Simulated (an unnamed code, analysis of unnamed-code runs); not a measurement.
# Al2ZnS4 (Fd-3m): Zn_Al, q = 0

One charge state (0) of a antisite in Al2ZnS4 (Fd-3m), run in a cell of 56 host atoms with 1 Al taken out and 1 Zn put in.

Calculated with the unnamed code; plane-wave PAW DFT, PBEsol; relaxation and single points of a defect supercell.

**1. The starting structure**

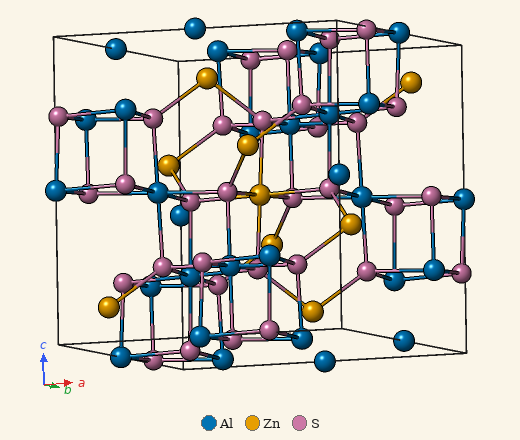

The cell as given, slightly off an axis (aluminium blue, zinc orange, sulfur pink). Bonds to atoms that aren't drawn are left out. Some periodic images of atoms are drawn too.

The cell holds 56 atoms: 15 Al, 9 Zn and 32 S. Its edges and angles: a = 9.974 Å, b = 9.974 Å, c = 9.974 Å, α = 90.0°, β = 90.0°, γ = 90.0°. It derives from Al2ZnS4 (space group Fd-3m). Nearest the centre at fractional (0.625, 0.625, 0.625): Zn12 at 0.00 Å, S26 at 2.41 Å, S51 at 2.41 Å, S56 at 2.41 Å, S44 at 2.41 Å, S40 at 2.41 Å, S48 at 2.41 Å, Al8 at 3.53 Å.

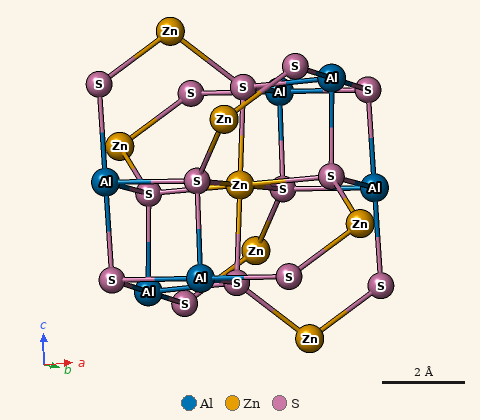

The atoms within 5 Å of the centre.

Screening for the image-charge correction: ε∞ = 6.54, ε0 = 11.03, from a response run on this crystal (DFPT, PBEsol) at that run's own cell.

The cell's shortest repeat is 10.0 Å.

The run is spin-polarised, with the moment locked to 1 μB.

**2. Relaxation, PBEsol**

Each atom starts 0.05 Å or so off its site in a random direction: a symmetric start keeps its symmetry, and would miss off-centre moves and Jahn–Teller distortions. Forces are taken at the zone centre alone. The electron count is odd, so at least one spin is unpaired; this run locks the moment at 1 μB.

Input file q0_M1.relax_smeared/input.yaml:

```yaml
crystal:
  lattice:
    - [9.97351626, 0.0, 0.0]
    - [0.0, 9.97351626, 0.0]
    - [0.0, 0.0, 9.97351626]
  atoms:
    - { symbol: Al, position: [0.375, 0.375, 0.625] }
    - { symbol: Al, position: [0.375, 0.875, 0.125] }
    - { symbol: Al, position: [0.875, 0.375, 0.125] }
    - { symbol: Al, position: [0.875, 0.875, 0.625] }
    - { symbol: Al, position: [0.375, 0.125, 0.875] }
    - { symbol: Al, position: [0.375, 0.625, 0.375] }
    - { symbol: Al, position: [0.875, 0.125, 0.375] }
    - { symbol: Al, position: [0.875, 0.625, 0.875] }
    - { symbol: Al, position: [0.125, 0.125, 0.625] }
    - { symbol: Al, position: [0.125, 0.625, 0.125] }
    - { symbol: Al, position: [0.625, 0.125, 0.125] }
    - { symbol: Al, position: [0.625, 0.625, 0.625] }
    - { symbol: Al, position: [0.125, 0.375, 0.875] }
    - { symbol: Al, position: [0.125, 0.875, 0.375] }
    - { symbol: Al, position: [0.625, 0.375, 0.375] }
    - { symbol: Al, position: [0.625, 0.875, 0.875] }
    - { symbol: Zn, position: [0.25, 0.25, 0.25] }
    - { symbol: Zn, position: [0.25, 0.75, 0.75] }
    - { symbol: Zn, position: [0.75, 0.25, 0.75] }
    - { symbol: Zn, position: [0.75, 0.75, 0.25] }
    - { symbol: Zn, position: [0.0, 0.0, 0.0] }
    - { symbol: Zn, position: [0.0, 0.5, 0.5] }
    - { symbol: Zn, position: [0.5, 0.0, 0.5] }
    - { symbol: Zn, position: [0.5, 0.5, 0.0] }
    - { symbol: S, position: [0.38407402, 0.11592598, 0.11592598] }
    - { symbol: S, position: [0.38407402, 0.61592598, 0.61592598] }
    - { symbol: S, position: [0.88407402, 0.11592598, 0.61592598] }
    - { symbol: S, position: [0.88407402, 0.61592598, 0.11592598] }
    - { symbol: S, position: [0.36592598, 0.36592598, 0.86592598] }
    - { symbol: S, position: [0.36592598, 0.86592598, 0.36592598] }
    - { symbol: S, position: [0.86592598, 0.36592598, 0.36592598] }
    - { symbol: S, position: [0.86592598, 0.86592598, 0.86592598] }
    - { symbol: S, position: [0.38407402, 0.38407402, 0.38407402] }
    - { symbol: S, position: [0.38407402, 0.88407402, 0.88407402] }
    - { symbol: S, position: [0.88407402, 0.38407402, 0.88407402] }
    - { symbol: S, position: [0.88407402, 0.88407402, 0.38407402] }
    - { symbol: S, position: [0.36592598, 0.13407402, 0.63407402] }
    - { symbol: S, position: [0.36592598, 0.63407402, 0.13407402] }
    - { symbol: S, position: [0.86592598, 0.13407402, 0.13407402] }
    - { symbol: S, position: [0.86592598, 0.63407402, 0.63407402] }
    - { symbol: S, position: [0.13407402, 0.36592598, 0.63407402] }
    - { symbol: S, position: [0.13407402, 0.86592598, 0.13407402] }
    - { symbol: S, position: [0.63407402, 0.36592598, 0.13407402] }
    - { symbol: S, position: [0.63407402, 0.86592598, 0.63407402] }
    - { symbol: S, position: [0.13407402, 0.13407402, 0.86592598] }
    - { symbol: S, position: [0.13407402, 0.63407402, 0.36592598] }
    - { symbol: S, position: [0.63407402, 0.13407402, 0.36592598] }
    - { symbol: S, position: [0.63407402, 0.63407402, 0.86592598] }
    - { symbol: S, position: [0.11592598, 0.38407402, 0.11592598] }
    - { symbol: S, position: [0.11592598, 0.88407402, 0.61592598] }
    - { symbol: S, position: [0.61592598, 0.38407402, 0.61592598] }
    - { symbol: S, position: [0.61592598, 0.88407402, 0.11592598] }
    - { symbol: S, position: [0.11592598, 0.11592598, 0.38407402] }
    - { symbol: S, position: [0.11592598, 0.61592598, 0.88407402] }
    - { symbol: S, position: [0.61592598, 0.11592598, 0.88407402] }
    - { symbol: S, position: [0.61592598, 0.61592598, 0.38407402] }
  supercell: [1, 1, 1]
  defects: [{ substitution: { at: 11, symbol: Zn } }]
basis:
  ecutwfc: 420
  xc_grid: 2
hamiltonian:
  xc: pbesol
  pseudopotentials: { kind: paw, paw: { folder: soft_1 }, xc_functional: pbe }
kpoints:
  mp_grid: { grid: [1, 1, 1] }
magnetization:
  spin_polarized: true
  initial_magnetization: 1
  spin_locking: { lock_magnetization: hard }
scf:
  occupations: { method: fermi_dirac, width: 0.01 }
  max_iter: 60
output:
  forces: true
  charged_corrections: { epsilon: 6.54, static_epsilon: 11.03 }
relax:
  f_tol: 0.01
  max_steps: 80
  random_displacement: { amplitude: 0.05, seed: 9933 }
checkpoint:
  write: "../q0_M1.relax_smeared.run"
  compress: false
  write_wavefunctions: true
  write_every: 100000
```

The run is started by

```console
$ dft run input.yaml --threads 4 --pin off --max-ram 7536MiB --backend cpu --events-out ev --progress --plain --runs-dir out
```

Numbers of over 12 decimals in the logs are rounded to 6 here.

The program printed:

```text
[... repeated set-up lines and file paths are left out, and long positions are rounded to six places ...]
Engine: dft, aarch64-unknown-linux-gnu
Pseudopotentials: kind: paw
Pseudopotential: Al, paw, valence charge 3, recommended cutoff 420 eV (normal), soft_1/Al.paw
Pseudopotential: Zn, paw, valence charge 12, recommended cutoff 420 eV (normal), soft_1/Zn.paw
Pseudopotential: S, paw, valence charge 6, recommended cutoff 420 eV (normal), soft_1/S.paw
Functional definition: PBEsol
  exchange = pbesol_x
  correlation = pbesol_c
Crystal: 56 atoms, lattice volume = 992.076 Å³
Basis set: ecut = 420 eV, 19381 PW (Γ), exchange–correlation on 144×144×144 points (8 copies of the dense FFT grid, shifted against one another)
Bands: 229, of which v1, the nominal top of the filled ones, is band 173 counted from 1 (172 counted from 0)
Symmetry: 1 space group operations
k-points: 1
Non-local potential: Al, projectors of the file, l = 0: 2, l = 1: 2, l = 2: 1
Non-local potential: Zn, projectors of the file, l = 0: 2, l = 1: 2, l = 2: 3, l = 3: 1
Non-local potential: S, projectors of the file, l = 0: 2, l = 1: 2, l = 2: 1
PAW form: soft (Blöchl's): semilocal exchange-correlation on the pseudo side does not see the compensation charge
PAW frozen core: Al, regenerated for the run's functional, and the local potential with it (the file was generated under x = pbe(κ = 0.804, μ = 0.219515), c = pbe(β = 0.066725))
PAW frozen core: Zn, regenerated for the run's functional, and the local potential with it (the file was generated under x = pbe(κ = 0.804, μ = 0.219515), c = pbe(β = 0.066725))
PAW frozen core: S, regenerated for the run's functional, and the local potential with it (the file was generated under x = pbe(κ = 0.804, μ = 0.219515), c = pbe(β = 0.066725))
PAW one-centre angular grid: Al, 110 points (default); XC on 64 Gauss nodes
PAW one-centre angular grid: Zn, 590 points (default); XC on 64 Gauss nodes
PAW one-centre angular grid: S, 110 points (default); XC on 64 Gauss nodes
Initial density: superposition of atomic densities (chi_scale 0.1, normalization cell, long waves kept (reshape's long-wave potential 0.16 eV rms))
Starting moments: Σ|m| = 1 μB on 56 of 56 sites
Initial wavefunctions: pseudopotential atomic-orbital guess
Functional: x = pbesol(κ = 0.804, μ = 0.123457), c = pbesol(β = 0.046)
SCF iter   1: F=—  HF=-65773.166535 eV  |F-HF|=—  |Δ(HF+E_count)|=         —  Δρ=2.53e-2 (↑2.48e-2 ↓2.53e-2)  dr2=1.93e1  dr2_m=1.09e-2  M=1.000 μB ∫|m|=1.004 μB  β_m=0.30  ethr=3.10e-3  ⟨swp⟩=10.0  Hψ=2662  notcnv=0  defer=37
preconditioner: auto → Resta (q_TF=auto, 2.288 Å⁻¹)  ε∞=4.9  [insulator: Δε(μ)=0.035 eV  Ē_g=11.102 eV  σ=0.010 eV  W_gap=0.70  n_scr=202 (ndim 8)  ℏωp=21.9 eV  f_vac=0.000  D(μ)=30.75/eV (n_scr^D=250)  ε∞_Penn≈4.9]
spin=Collinear: Resta preconditioning applied to the charge; magnetization (m = ρ↑ − ρ↓) channel mixes plain (no charge-response kernel on spin).
SCF iter   2: F=—  HF=-65769.642589 eV  |F-HF|=—  |Δ(HF+E_count)|=    3.52e0  Δρ=1.50e-2 (↑1.47e-2 ↓1.50e-2)  dr2=7.27e0  dr2_m=3.55e-2  M=1.000 μB ∫|m|=1.016 μB  β_m=0.48  ethr=3.10e-3  ⟨swp⟩=2.0  Hψ=820  notcnv=0  defer=98
SCF iter   3: F=—  HF=-65767.677652 eV  |F-HF|=—  |Δ(HF+E_count)|=    1.96e0  Δρ=6.42e-3 (↑5.98e-3 ↓6.42e-3)  dr2=1.32e0  dr2_m=1.37e-2  M=1.000 μB ∫|m|=1.054 μB  β_m=0.54  ethr=2.11e-3  ⟨swp⟩=3.0  Hψ=820  notcnv=0  defer=102
SCF iter   4: F=—  HF=-65767.458286 eV  |F-HF|=—  |Δ(HF+E_count)|=   2.19e-1  Δρ=3.14e-3 (↑2.26e-3 ↓3.14e-3)  dr2=3.04e-1  dr2_m=9.15e-3  M=1.000 μB ∫|m|=1.093 μB  β_m=0.59  ethr=3.83e-4  ⟨swp⟩=2.0  Hψ=646  notcnv=0  defer=102
SCF iter   5: F=—  HF=-65767.458162 eV  |F-HF|=—  |Δ(HF+E_count)|=   1.24e-4  Δρ=1.80e-3 (↑1.39e-3 ↓1.80e-3)  dr2=1.01e-1  dr2_m=2.73e-3  M=1.000 μB ∫|m|=1.088 μB  β_m=0.67  ethr=8.81e-5  ⟨swp⟩=2.0  Hψ=727  notcnv=0  defer=102
SCF iter   6: F=—  HF=-65767.458725 eV  |F-HF|=—  |Δ(HF+E_count)|=   5.63e-4  Δρ=9.19e-4 (↑4.90e-4 ↓9.19e-4)  dr2=2.85e-2  dr2_m=1.15e-3  M=1.000 μB ∫|m|=1.086 μB  β_m=0.62  ethr=2.93e-5  ⟨swp⟩=2.0  Hψ=646  notcnv=0  defer=102
SCF iter   7: F=—  HF=-65767.458342 eV  |F-HF|=—  |Δ(HF+E_count)|=   3.83e-4  Δρ=3.39e-4 (↑2.60e-4 ↓3.39e-4)  dr2=8.63e-3  dr2_m=9.99e-5  M=1.000 μB ∫|m|=1.087 μB  β_m=0.81  ethr=8.25e-6  ⟨swp⟩=2.0  Hψ=628  notcnv=0  defer=102
SCF iter   8: F=—  HF=-65767.459997 eV  |F-HF|=—  |Δ(HF+E_count)|=   1.66e-3  Δρ=3.45e-4 (↑1.54e-4 ↓3.45e-4)  dr2=5.69e-3  dr2_m=2.06e-4  M=1.000 μB ∫|m|=1.088 μB  β_m=0.81  ethr=2.50e-6  ⟨swp⟩=2.0  Hψ=646  notcnv=0  defer=102
SCF iter   9: F=—  HF=-65767.460213 eV  |F-HF|=—  |Δ(HF+E_count)|=   2.16e-4  Δρ=3.07e-4 (↑1.23e-4 ↓3.07e-4)  dr2=2.73e-3  dr2_m=1.55e-4  M=1.000 μB ∫|m|=1.088 μB  β_m=0.66  ethr=1.65e-6  ⟨swp⟩=2.0  Hψ=624  notcnv=0  defer=102
SCF iter  10: F=—  HF=-65767.459943 eV  |F-HF|=—  |Δ(HF+E_count)|=   2.70e-4  Δρ=1.01e-4 (↑6.62e-5 ↓1.01e-4)  dr2=4.23e-4  dr2_m=9.67e-6  M=1.000 μB ∫|m|=1.088 μB  β_m=0.66  ethr=7.91e-7  ⟨swp⟩=2.0  Hψ=724  notcnv=0  defer=102
SCF iter  11: F=—  HF=-65767.460576 eV  |F-HF|=—  |Δ(HF+E_count)|=   6.33e-4  Δρ=6.18e-5 (↑5.41e-5 ↓6.18e-5)  dr2=1.82e-4  dr2_m=8.10e-7  M=1.000 μB ∫|m|=1.088 μB  β_m=0.81  ethr=1.23e-7  ⟨swp⟩=2.0  Hψ=540  notcnv=0  defer=102
SCF iter  12: F=—  HF=-65767.460573 eV  |F-HF|=—  |Δ(HF+E_count)|=   3.28e-6  Δρ=2.04e-5 (↑1.40e-5 ↓2.04e-5)  dr2=3.81e-5  dr2_m=3.66e-7  M=1.000 μB ∫|m|=1.088 μB  β_m=0.88  ethr=5.27e-8  ⟨swp⟩=2.0  Hψ=638  notcnv=0  defer=102
SCF iter  13: F=—  HF=-65767.460571 eV  |F-HF|=—  |Δ(HF+E_count)|=   1.86e-6  Δρ=2.15e-5 (↑8.06e-6 ↓2.15e-5)  dr2=2.30e-5  dr2_m=8.64e-7  M=1.000 μB ∫|m|=1.088 μB  β_m=0.85  ethr=1.11e-8  ⟨swp⟩=2.0  Hψ=629  notcnv=0  defer=102
SCF iter  14: F=—  HF=-65767.460570 eV  |F-HF|=—  |Δ(HF+E_count)|=   7.93e-7  Δρ=1.81e-5 (↑6.58e-6 ↓1.81e-5)  dr2=1.42e-5  dr2_m=6.21e-7  M=1.000 μB ∫|m|=1.088 μB  β_m=0.83  ethr=6.66e-9  ⟨swp⟩=2.0  Hψ=623  notcnv=0  defer=102
SCF iter  15: F=—  HF=-65767.460570 eV  |F-HF|=—  |Δ(HF+E_count)|=   3.36e-7  Δρ=6.35e-6 (↑4.37e-6 ↓6.35e-6)  dr2=2.62e-6  dr2_m=4.05e-8  M=1.000 μB ∫|m|=1.088 μB  β_m=0.71  ethr=4.11e-9  ⟨swp⟩=1.5  Hψ=357  notcnv=0  defer=102
SCF iter  16: F=—  HF=-65767.460569 eV  |F-HF|=—  |Δ(HF+E_count)|=   2.59e-7  Δρ=6.07e-6 (↑2.97e-6 ↓6.07e-6)  dr2=1.16e-6  dr2_m=5.05e-8  M=1.000 μB ∫|m|=1.088 μB  β_m=0.57  ethr=7.25e-10  ⟨swp⟩=4.0  Hψ=1314  notcnv=0
SCF iter  17: F=-65767.460569 eV  HF=-65767.460569 eV  |F-HF|=1.05e-7  |Δ(HF+E_count)|=   1.19e-7  Δρ=2.26e-6 (↑1.54e-6 ↓2.26e-6)  dr2=1.77e-7  dr2_m=5.90e-9  M=1.000 μB ∫|m|=1.088 μB  ethr=3.37e-10  ⟨swp⟩=3.0  Hψ=1090  notcnv=0
SCF 1 converged in 17 iterations: F = -65767.460569 eV  dr2 = 1.77e-7
  greatest PAW one-centre occupation: 0.989 electrons in one spin orbital (limit 2), on the Zn atom at site 11 (counted from 0), in its partial waves of l = 2
relax step   1: F+E_penalty+E_count = -65767.46056905 eV  Δ(F+E_penalty+E_count) = +0.000e0 eV  max|allowed force component| = 8.123e-1 eV/Å  Δτ_max = 0.0000 Å  (17 SCF iters, dr2 threshold 2.50e-6 eV, accepted)
[... the SCF cycles and remarks between the steps are left out from here to the last step ...]
relax step   2: F+E_penalty+E_count = -65767.97578842 eV  Δ(F+E_penalty+E_count) = -5.152e-1 eV  max|allowed force component| = 2.848e-1 eV/Å  Δτ_max = 0.0678 Å  (9 SCF iters, dr2 threshold 4.12e-5 eV, accepted)
relax step   3: F+E_penalty+E_count = -65768.11058200 eV  Δ(F+E_penalty+E_count) = -1.348e-1 eV  max|allowed force component| = 1.883e-2 eV/Å  Δτ_max = 0.0590 Å  (10 SCF iters, dr2 threshold 5.07e-6 eV, accepted)
SCF iter   1: F=—  HF=-65768.110891 eV  |F-HF|=—  |Δ(HF+E_count)|=         —  Δρ=1.93e-4 (↑1.69e-4 ↓1.93e-4)  dr2=8.28e-4  dr2_m=3.49e-5  M=1.000 μB ∫|m|=1.093 μB  β_m=0.30  ethr=2.57e-6  ⟨swp⟩=6.0  Hψ=1438  notcnv=0  defer=102
SCF iter   2: F=—  HF=-65768.110793 eV  |F-HF|=—  |Δ(HF+E_count)|=   9.74e-5  Δρ=1.36e-4 (↑1.24e-4 ↓1.36e-4)  dr2=4.33e-4  dr2_m=1.46e-5  M=1.000 μB ∫|m|=1.093 μB  β_m=0.65  ethr=2.40e-7  ⟨swp⟩=2.0  Hψ=652  notcnv=0  defer=102
SCF iter   3: F=—  HF=-65768.110660 eV  |F-HF|=—  |Δ(HF+E_count)|=   1.33e-4  Δρ=6.41e-5 (↑1.56e-5 ↓6.41e-5)  dr2=1.19e-4  dr2_m=8.34e-6  M=1.000 μB ∫|m|=1.093 μB  β_m=0.54  ethr=1.25e-7  ⟨swp⟩=2.0  Hψ=663  notcnv=0  defer=102
SCF iter   4: F=—  HF=-65768.110671 eV  |F-HF|=—  |Δ(HF+E_count)|=   1.08e-5  Δρ=1.35e-5 (↑9.31e-6 ↓1.35e-5)  dr2=1.07e-5  dr2_m=2.62e-7  M=1.000 μB ∫|m|=1.093 μB  β_m=0.69  ethr=3.44e-8  ⟨swp⟩=2.0  Hψ=359  notcnv=0  defer=102
SCF iter   5: F=—  HF=-65768.111290 eV  |F-HF|=—  |Δ(HF+E_count)|=   6.19e-4  Δρ=5.72e-6 (↑3.99e-6 ↓5.72e-6)  dr2=2.87e-6  dr2_m=4.28e-8  M=1.000 μB ∫|m|=1.093 μB  β_m=0.81  ethr=3.09e-9  ⟨swp⟩=2.0  Hψ=525  notcnv=0  defer=102
SCF iter   6: F=—  HF=-65768.111290 eV  |F-HF|=—  |Δ(HF+E_count)|=   3.32e-7  Δρ=4.09e-6 (↑3.16e-6 ↓4.09e-6)  dr2=8.89e-7  dr2_m=7.44e-9  M=1.000 μB ∫|m|=1.093 μB  β_m=0.71  ethr=8.32e-10  ⟨swp⟩=2.0  Hψ=664  notcnv=0  defer=102
SCF iter   7: F=—  HF=-65768.111290 eV  |F-HF|=—  |Δ(HF+E_count)|=   1.51e-7  Δρ=2.03e-6 (↑2.03e-6 ↓1.91e-6)  dr2=3.56e-7  dr2_m=9.92e-10  M=1.000 μB ∫|m|=1.093 μB  β_m=0.71  ethr=2.58e-10  ⟨swp⟩=2.0  Hψ=635  notcnv=0  defer=102
SCF iter   8: F=-65768.111290 eV  HF=-65768.111290 eV  |F-HF|=8.19e-8  |Δ(HF+E_count)|=   6.61e-8  Δρ=7.85e-7 (↑5.40e-7 ↓7.85e-7)  dr2=9.88e-8  dr2_m=8.25e-10  M=1.000 μB ∫|m|=1.093 μB  ethr=2.90e-11  ⟨swp⟩=3.0  Hψ=1624  notcnv=0
SCF 4 converged in 8 iterations: F = -65768.111290 eV  dr2 = 9.88e-8
relax step   4: F+E_penalty+E_count = -65768.11128970 eV  Δ(F+E_penalty+E_count) = -7.077e-4 eV  max|allowed force component| = 3.655e-3 eV/Å  Δτ_max = 0.0077 Å  (8 SCF iters, accepted)
NSCF: frozen V_eff on 1 k-points
the band table was solved once a step of the walk had ended and its energy, with any forces and stress, was formed, with the checks that follow a solve (2321 applications of the Hamiltonian). They found nothing against the state; [...]
SCF converged after 8 iterations
Stability checked in part: among states of this total moment the steps that led to this state did not find it unstable. No probe was made; neither looks for a lower state of another moment (fixed_total_moment; see scf.lower_state_search)
Magnetization: 1.0000 μB (173.0000 up, 172.0000 down)
Absolute magnetization: 1.0944 μB (∫|ρ↑−ρ↓|, with the PAW one-centre terms)
Spin contamination: 0.0008 ħ² per cell (⟨S²⟩ above its minimum at these occupations)
Per-site moments (μB) at R_I (Å): [(-0.00101249, 0.986738), (-0.000142846, 0.991375), (-0.000146482, 0.991404), [... 53 left out ...]
Free energy (F): -65768.111290 eV
Harris-Foulkes:  -65768.111290 eV  (|F-HF|=8.19e-8)
Internal energy: -65768.097394 eV  (E = F + TS)
E sigma→0 (E₀):  -65768.104342 eV
Entropy (-TS):   -0.013896 eV (-0.248 meV/atom)
Fermi energy:    6.371639 (↑ 7.442583, ↓ 6.371639) eV
--- Per-component energies (eV) ---
  E_band       = 320.019279
  E_kinetic    = 5129.126054
  E_local      = -24522.474335  (includes V_loc(G=0)·N_el)
  E_nonlocal   = 8629.464055
  E_hartree    = 9403.731696
  E_xc         = -4111.325033
  E_vxc        = -3591.021617  (∫ρ·V_xc dr)
  E_paw        = -42538.973546  (= ΣΔE_a)
  E_vpaw       = -4132.532044  (= ΣTr[D̂ρ^β])
  E_aug_tail   = -0.002158  (compensation charges beyond the density's cutoff)
  E_ewald      = -17767.089796
  E_core_change = 9.445668  (= ΣΔE_core)
  E_smearing   = -0.013896  (= −TS)
  E_closure    = -0.000000  (closes the sum)
  Σ components = -65768.111290   (vs F -65768.111290, Δ=0.00e0)
--- Forces (eV/Å), atoms counted from 1 ---
  atom   1  Al    -0.00235809    -0.00212964    -0.00149650
  atom   2  Al     0.00107095    -0.00048161    -0.00001961
  [... 5 atoms left out ...]
  atom   8  Al     0.00178841     0.00096082     0.00245844
  [... 3 atoms left out ...]
  atom  12  Zn     0.00025500    -0.00031516     0.00007742
  [... 2 atoms left out ...]
  atom  15  Al    -0.00067668    -0.00186162    -0.00222358
  atom  16  Al     0.00224571     0.00310596     0.00263501
  [... 9 atoms left out ...]
  atom  26  S     -0.00143444     0.00254441     0.00256409
  [... 13 atoms left out ...]
  atom  40  S      0.00193999    -0.00241422    -0.00303596
  [... 3 atoms left out ...]
  atom  44  S     -0.00255611     0.00120599    -0.00167557
  [... 3 atoms left out ...]
  atom  48  S     -0.00233497    -0.00210062     0.00100894
  [... 2 atoms left out ...]
  atom  51  S      0.00154589    -0.00105236     0.00253234
  [... 4 atoms left out ...]
  atom  56  S      0.00168538     0.00332043    -0.00117186
  max |Σ_I F_I| component: 1.02e-5 eV/Å
--- Band table (eV) ---
  k-point 0 ↑: bands = ["-7.6529", "-6.8806", "-6.8805", "-6.8600", [... 221 left out ...] "13.6366", "13.6398", "13.6398", "13.6760"]
  k-point 0 ↓: bands = ["-7.6353", "-6.8676", "-6.8676", "-6.8522", [... 221 left out ...] "13.6451", "13.6481", "13.6481", "13.6873"]
--- Relaxed structure (4 steps of the walk, 4 accepted, 0 SCFs on fresh bases) ---
  F+E_penalty+E_count = -65768.11128970 eV   max|allowed force component| = 3.655e-3 eV/Å
  atoms:
    - { symbol: Al, position: [0.374784, 0.376338, 0.624691] }
    - { symbol: Al, position: [0.374772, 0.876736, 0.124537] }
    [... 5 atoms left out ...]
    - { symbol: Al, position: [0.875202, 0.626403, 0.874753] }
    [... 3 atoms left out ...]
    - { symbol: Zn, position: [0.625017, 0.626498, 0.624536] }
    [... 2 atoms left out ...]
    - { symbol: Al, position: [0.625109, 0.376301, 0.374330] }
    - { symbol: Al, position: [0.624798, 0.876711, 0.874705] }
    [... 9 atoms left out ...]
    - { symbol: S, position: [0.378870, 0.615906, 0.613917] }
    [... 13 atoms left out ...]
    - { symbol: S, position: [0.871116, 0.637171, 0.635195] }
    [... 3 atoms left out ...]
    - { symbol: S, position: [0.635613, 0.872651, 0.635149] }
    [... 3 atoms left out ...]
    - { symbol: S, position: [0.635625, 0.637156, 0.870676] }
    [... 2 atoms left out ...]
    - { symbol: S, position: [0.614351, 0.380391, 0.613887] }
    [... 4 atoms left out ...]
    - { symbol: S, position: [0.614377, 0.615878, 0.378398] }
```

Run time: 45 s. Hardware: 4 threads of Arm Neoverse V2, shared host; peak memory 1.6 GiB.

(Continued in part 2 of 2.)

[Logs are printed without paths, hosts, clocks, repeated set-up lines and the standing remarks that a program may print on its own settings, such as how far it seeks lower states.]

[Hosts, paths, dates, database ids (printed as entryN), source tags and the programs' standing remarks are cut or masked in the printed files.]

[A defect's name tells the site on which it was built; relaxed atoms can leave that site.]

[For some hosts the program warned that the k-mesh of the response run may be too coarse for force constants and the static dielectric constant; such warnings are not shown here.]
